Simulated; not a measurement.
**Ca$_{3}$PbO: single-point calculation**

The run: single-point calculation of Ca$_{3}$PbO (P1, 5 atoms in the cell). Method and program: DFT LDA, scalar-relativistic, plane waves, PAW, no spin polarisation.

The structure derives from an entry of the Crystallography Open Database. Figures and captions count atoms from 1; the log counts them from 0 in places.

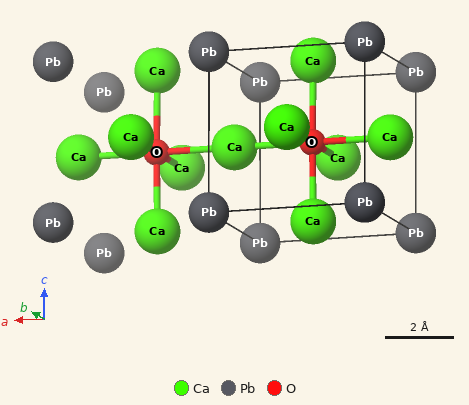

Figure 1. The structure as given in the input (ball-and-stick view of the cell of the calculation, repeated 2 × 1 × 1, seen at an oblique angle).

## Input
```yaml
crystal:
  lattice:
    - [4.847, 0.0, 0.0]
    - [0.0, 4.847, 0.0]
    - [0.0, 0.0, 4.847]
  atoms:
    - { symbol: Ca, position: [0.0, 0.5, 0.5] }
    - { symbol: Ca, position: [0.5, 0.0, 0.5] }
    - { symbol: Ca, position: [0.4935755204, 0.5025732699, 0.0076496515] }
    - { symbol: Pb, position: [0.0, 0.0, 0.0] }
    - { symbol: O, position: [0.5, 0.5, 0.5] }
basis:
  ecutwfc: 420
  fft_grid_basis: typed
kpoints:
  mp_grid: { grid: [6, 6, 6] }
hamiltonian:
  xc: lda
scf:
  occupations: { method: gaussian, width: 0.05 }
output:
  forces: true
  stress: true
  eigenvalues: true
  bader: true
  write_density: true
  volumetric_format: npy
```

Command:
```bash
dft run input.yaml --threads 2 --pin off --max-ram 4096MiB --backend cpu --events-out ev --progress --plain --runs-dir out
```

## Output
```
Engine: dft, x86_64-unknown-linux-gnu
Pseudopotentials: kind: paw
Pseudopotential: Ca, paw, valence charge 10, recommended cutoff 420 eV (normal), Ca.paw
Pseudopotential: Pb, paw, valence charge 14, recommended cutoff 420 eV (normal), Pb.paw
Pseudopotential: O, paw, valence charge 6, recommended cutoff 420 eV (normal), O.paw
Functional definition: SPW92
  exchange = slater_x
  correlation = pw_c
Crystal: 5 atoms, lattice volume = 113.873 Å³
Basis set: ecut = 420 eV, 2205 PW (Γ)
Bands: 30, of which v1, the nominal top of the filled ones, is band 25 counted from 1 (24 counted from 0)
Symmetry: 1 space group operations
Space group: P1 (ITA 1), of the structure as read, at distance tolerance 4.8e-5 Å
k-points: 112 of 216 (time reversal used)
Non-local potential: Ca, projectors of the file, l = 0: 3, l = 1: 2, l = 2: 2
Non-local potential: Pb, projectors of the file, l = 0: 2, l = 1: 2, l = 2: 2, l = 3: 2
Non-local potential: O, projectors of the file, l = 0: 2, l = 1: 2, l = 2: 1
PAW form: soft (Blöchl's): semilocal exchange-correlation on the pseudo side does not see the compensation charge
PAW frozen core: Ca, regenerated for the run's functional, and the local potential with it (the file was generated under x = pbe(κ = 0.804, μ = 0.2195149727645171), c = pbe(β = 0.06672455060314922))
PAW frozen core: Pb, regenerated for the run's functional, and the local potential with it (the file was generated under x = pbe(κ = 0.804, μ = 0.2195149727645171), c = pbe(β = 0.06672455060314922))
PAW frozen core: O, regenerated for the run's functional, and the local potential with it (the file was generated under x = pbe(κ = 0.804, μ = 0.2195149727645171), c = pbe(β = 0.06672455060314922))
PAW one-centre angular grid: Ca, 110 points (default); XC on 64 Gauss nodes
PAW one-centre angular grid: Pb, 590 points (default); XC on 64 Gauss nodes
PAW one-centre angular grid: O, 110 points (default); XC on 64 Gauss nodes
Initial density: superposition of atomic densities (neutral atoms: chi_scale 0, normalization atom), corrected by the library's trained network
Initial wavefunctions: pseudopotential atomic-orbital guess
Functional: x = slater, c = lda
SCF iter   1: F=—  HF=-17481.430641 eV  |F-HF|=—  |Δ(HF+E_count)|=         —  Δρ=8.30e-3  dr2=6.68e-2  ethr=1.77e-3  ⟨swp⟩=9.2  Hψ=17286  notcnv=0
preconditioner: auto → Resta (q_TF=auto, 2.379 Å⁻¹)  ε∞=3.0  [insulator: Δε(μ)=0.121 eV  Ē_g=16.499 eV  σ=0.050 eV  W_gap=0.63  n_scr=26 (ndim 8)  ℏωp=23.1 eV  f_vac=0.000  D(μ)=0.30/eV (n_scr^D=0)  ε∞_Penn≈3.0]
SCF iter   2: F=—  HF=-17481.418003 eV  |F-HF|=—  |Δ(HF+E_count)|=   1.26e-2  Δρ=4.20e-3  dr2=1.16e-2  ethr=1.34e-4  ⟨swp⟩=2.2  Hψ=6207  notcnv=0  defer=108
SCF iter   3: F=—  HF=-17481.415613 eV  |F-HF|=—  |Δ(HF+E_count)|=   2.39e-3  Δρ=1.75e-3  dr2=2.03e-3  ethr=2.32e-5  ⟨swp⟩=2.0  Hψ=4877  notcnv=0  defer=108
SCF iter   4: F=—  HF=-17481.415244 eV  |F-HF|=—  |Δ(HF+E_count)|=   3.69e-4  Δρ=5.23e-4  dr2=1.60e-4  ethr=4.07e-6  ⟨swp⟩=2.0  Hψ=3588  notcnv=0  defer=108
SCF iter   5: F=—  HF=-17481.415223 eV  |F-HF|=—  |Δ(HF+E_count)|=   2.11e-5  Δρ=9.52e-5  dr2=6.83e-6  ethr=3.20e-7  ⟨swp⟩=2.5  Hψ=5824  notcnv=0  defer=108
SCF iter   6: F=—  HF=-17481.415222 eV  |F-HF|=—  |Δ(HF+E_count)|=   9.23e-7  Δρ=1.36e-5  dr2=1.96e-7  ethr=1.37e-8  ⟨swp⟩=2.7  Hψ=4459  notcnv=0  defer=108
SCF iter   7: F=-17481.415222 eV  HF=-17481.415222 eV  |F-HF|=5.64e-10  |Δ(HF+E_count)|=   3.98e-8  Δρ=1.88e-6  dr2=2.73e-9  ethr=2.00e-10  ⟨swp⟩=9.6  Hψ=13829  notcnv=0
SCF 1 converged in 7 iterations: F = -17481.415222 eV  dr2 = 2.73e-9
  greatest PAW one-centre occupation: 0.996 electrons in one spin orbital (limit 2), on the Ca atom at site 2 (counted from 0), in its partial waves of l = 0
```

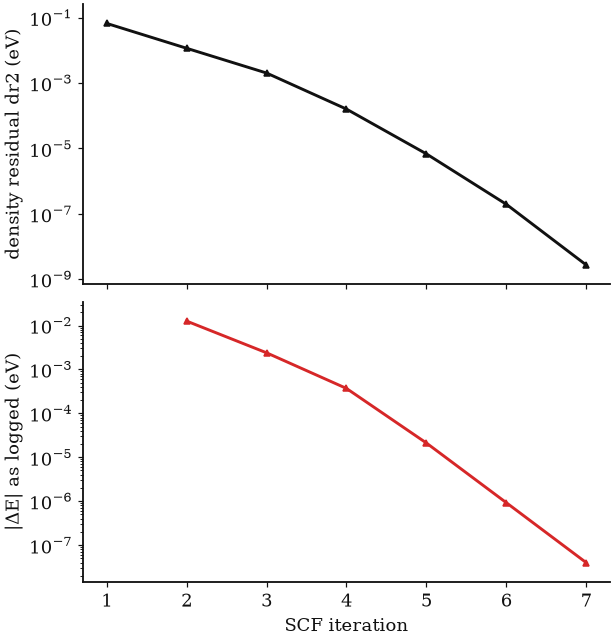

Figure 2. Convergence of the self-consistent field: density residual dr2 and size of the energy change against the SCF iteration. The residual falls at every step.

```
SCF converged after 7 iterations
Free energy (F): -17481.415222 eV
Harris-Foulkes:  -17481.415222 eV  (|F-HF|=5.64e-10)
Internal energy: -17481.414818 eV  (E = F + TS)
E sigma→0 (E₀):  -17481.415020 eV
Entropy (-TS):   -0.000404 eV (-0.081 meV/atom)
Fermi energy:    9.521088 eV
--- Per-component energies (eV) ---
  E_band       = -430.058641
  E_kinetic    = 1302.475339
  E_local      = -3477.451584  (includes V_loc(G=0)·N_el)
  E_nonlocal   = 604.035406
  E_hartree    = 1229.502883
  E_xc         = -698.984329
  E_vxc        = -739.335241  (∫ρ·V_xc dr)
  E_paw        = -12702.612020  (= ΣΔE_a)
  E_vpaw       = -578.791119  (= ΣTr[D̂ρ^β])
  E_aug_tail   = 0.002499  (compensation charges beyond the density's cutoff)
  E_ewald      = -3739.251716
  E_core_change = 0.868705  (= ΣΔE_core)
  E_smearing   = -0.000404  (= −TS)
  E_closure    = -0.000000  (closes the sum)
  Σ components = -17481.415222   (vs F -17481.415222, Δ=0.00e0)
--- Forces (eV/Å), atoms counted from 1 ---
  atom   1  Ca    -0.06798407    -0.00561196     0.08081490
  atom   2  Ca     0.01397623     0.02722628     0.08074113
  atom   3  Ca     0.10910146    -0.04375974    -0.18374241
  atom   4  Pb    -0.01553859     0.00629759     0.01788389
  atom   5  O     -0.03955519     0.01584779     0.00429980
  max |Σ_I F_I| component: 2.69e-6 eV/Å
--- Stress (GPa, compression-positive) ---
       -4.079785      -0.003134      -0.009716
       -0.003134      -4.075508       0.003891
       -0.009716       0.003891      -4.039425
  P = ⅓ Tr σ = -4.0649 GPa (-40.649 kbar)
--- Band table (eV; the first three rows and the last of 112) ---
  k-point 0: bands = ["-31.6416", "-31.5560", "-31.5535", "-13.1008", "-13.0997", "-13.0991", "-12.8534", "-12.8515", "-12.8515", "-12.7221", "-12.7213", "-12.7211", "-9.1488", "-6.7178", "-6.7177", "-6.7176", "-6.7110", "-6.7108", "0.5780", "5.2045", "5.2049", "5.2074", "9.3959", "9.4016", "9.5350", "9.5364", "9.5448", "10.0717", "10.0757", "10.0782"]
  k-point 1: bands = ["-31.6366", "-31.5584", "-31.5559", "-13.0976", "-13.0857", "-13.0854", "-12.8596", "-12.8565", "-12.8530", "-12.7731", "-12.7314", "-12.7313", "-9.0596", "-6.7176", "-6.7156", "-6.7155", "-6.7089", "-6.7069", "0.6753", "4.9804", "5.1790", "5.1795", "7.9393", "9.0904", "9.0925", "9.6036", "10.0373", "10.1442", "10.6946", "10.6957"]
  k-point 2: bands = ["-31.6237", "-31.5708", "-31.5558", "-13.0846", "-13.0523", "-13.0515", "-12.8793", "-12.8747", "-12.8714", "-12.8579", "-12.7515", "-12.7514", "-8.8840", "-6.7173", "-6.7112", "-6.7111", "-6.7049", "-6.6990", "0.8906", "4.5790", "5.1283", "5.1287", "6.6508", "8.6856", "8.6867", "10.1149", "10.3195", "10.6608", "11.6001", "11.6006"]
  k-point 111: bands = ["-31.5837", "-31.5835", "-31.5802", "-13.6521", "-13.0530", "-13.0522", "-13.0517", "-12.7349", "-12.7332", "-12.7331", "-12.7049", "-12.7026", "-8.2331", "-6.7230", "-6.7230", "-6.7228", "-6.6883", "-6.6881", "1.2871", "4.0313", "4.0316", "4.0349", "7.8155", "7.8165", "7.8169", "10.3744", "10.3778", "10.3791", "11.8592", "11.8628"]
--- Bader charges: 5 sites ---
  site symbol  charge [e]  shift [e]
     0     Ca      1.2450     0.0002
     1     Ca      1.2450     0.0002
     2     Ca      1.2446     0.0002
     3     Pb     -2.2173     0.0000
     4      O     -1.5173     0.0005
  estimated error of the sums over rays = 6.8e-4 e
```

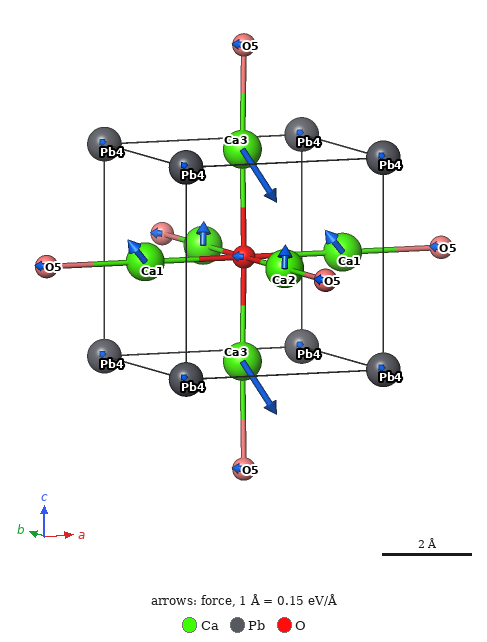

Figure 3. Forces on the atoms as blue arrows (ball-and-stick view of the cell of the calculation, seen slightly off an axis; neighbours outside the cell are drawn fainter; atoms are numbered from 1 in the order of the input). The largest act on Ca3 (0.22 eV/Å); Ca1 (0.11 eV/Å); Ca2 (0.09 eV/Å). The geometry is not a stationary point of this energy.

## Results in brief

| quantity | value |
| --- | --- |
| outcome | converged |
| space group (tolerance 0.01 Å) | P1 (1) |
| electrons treated | 50 |
| free energy | −17481.4152 eV |
| Fermi energy | 9.521 eV |
| gap on the k-point mesh | none (metallic) |
| pressure | −4.06 GPa |
| largest force (length of the vector) | 0.218 eV/Å |
| hardware | 2 threads of AMD EPYC (Zen 3), 189 GiB of memory available, shared host |
| wall time | 1.7 min (CPU time 2.4 min) |
| peak memory | 0.55 GiB |

## Notes

Spin–orbit coupling is left out, which matters for Pb.
